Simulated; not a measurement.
# AgI: a phonon dispersion with imaginary modes

AgI, cubic, space group Fm3̄m (No. 225), a = 5.900 Å. The phonons were computed with LDA by linear response on a 4 × 4 × 4 mesh of wavevectors (a plane-wave cutoff of 420 eV and 12 × 12 × 12 k-points), at the computed lattice constants.

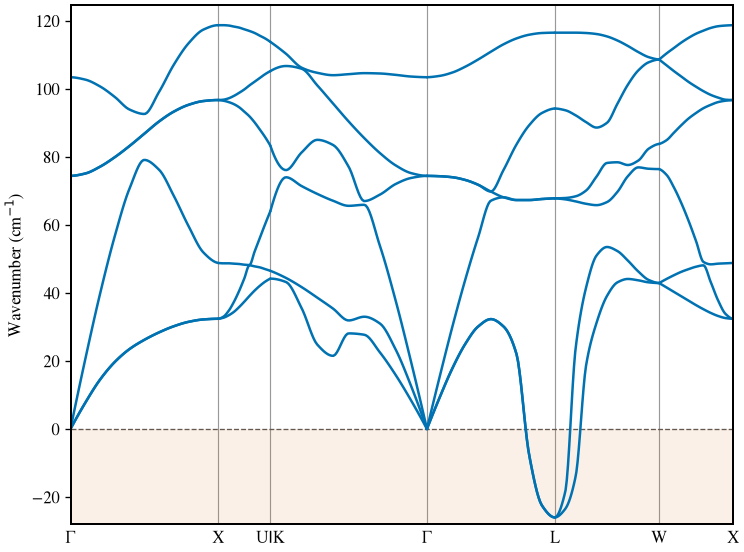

Imaginary frequencies are drawn below zero, as usual. Two branches dip below zero; the softest mode has 26.0i cm⁻¹, at L. A static lattice of this kind isn't a minimum of the energy with LDA: displacing the atoms along the softest mode lowers it. In it I has 100 % of the kinetic energy. So small an imaginary frequency can change sign with the volume or the settings. Vibrations at finite temperature, which this calculation leaves out, can still hold such a structure together.

The structure is taken as given: this run doesn't tell whether it is the form that the compound takes at room conditions.

Cost of the run (DFPT phonons, LDA, AgI, 2 atoms, k-mesh 12×12×12, cutoff 420 eV, q-mesh 4×4×4): 8.2 min of wall time on 4 threads of Arm Neoverse V1, shared host.
